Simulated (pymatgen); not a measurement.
# Fe₃S₄ seen with X-rays and with neutrons

Fe₃S₄ (space group R3̄m, No. 166); a = 3.470 Å and c = 34.500 Å. The two patterns below are simulations from the same structure, for Cu Kα₁ radiation (1.5406 Å) and neutrons of 1.594 Å (without magnetic scattering). The axis d doesn’t depend on the wavelength, so lines of the same planes stand at the same place.

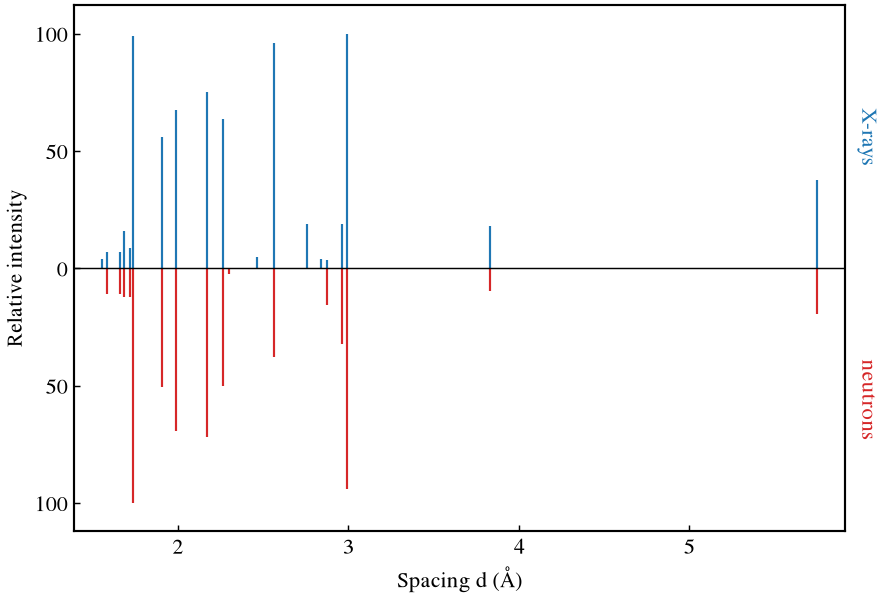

In the range that both cover, (101) (d = 2.994 Å) is the strongest line with X-rays and (110) (d = 1.735 Å) with neutrons. (107) goes from 96 % with X-rays to 38 % with neutrons. X-rays scatter from electrons, so Fe with 26 of them outweighs S with 16, and the atoms' scattering falls off towards small d. Neutrons scatter from nuclei, without such a fall-off, and with scattering lengths that have nothing to do with the number of electrons: 9.4 fm for Fe and 2.8 fm for S. Both patterns are scaled to their strongest line in the range shown; lines under about 2 % are missing.

Run times and hardware (pymatgen, Fe3S4), all on 1 thread of Arm Neoverse V2, shared host:

| run | wall time |
| --- | --- |
| X-ray powder pattern | 1.2 s |
| neutron powder pattern | 1.2 s |
